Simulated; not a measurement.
# Magnetic order in a calculation of EuCd₂As₂

EuCd₂As₂ (space group P3̄m1, No. 164). Collinear spins, PBEsol+U. Red arrows stand for moments up, blue ones for moments down; the arrows' direction in space is only a way to draw them. Other atoms are drawn small. Thin lines mark a cell that repeats in the calculation.

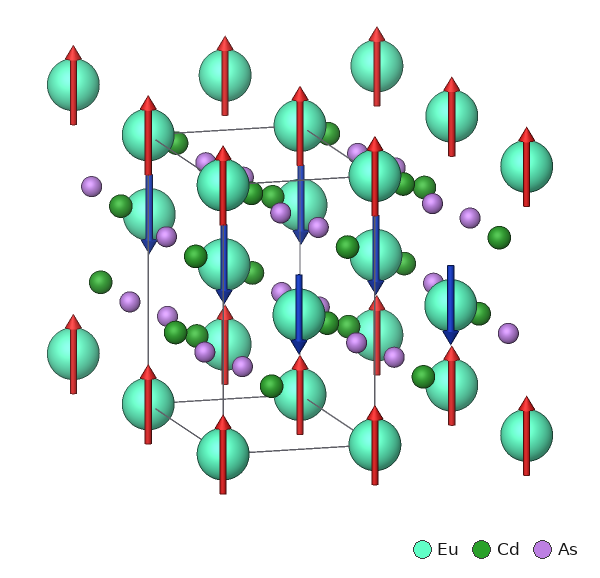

The Eu atoms carry 6.90 μB each, as the program attributes them to the atoms. Counted once each, as many moments point up as down, so the order is antiferromagnetic; the picture shows some atoms more than once. Seen from any one Eu atom, of the 6 Eu at 4.47 Å, 2 are parallel and 4 antiparallel. Whether this order is the lowest in energy takes runs of other orders to tell.

Run time: 3.1 min on 4 threads of Arm Neoverse V1, shared host (SCF, PBEsol+U, spin-polarised, EuCd2As2, 10 atoms, k-mesh 12×6×6, cutoff 420 eV).
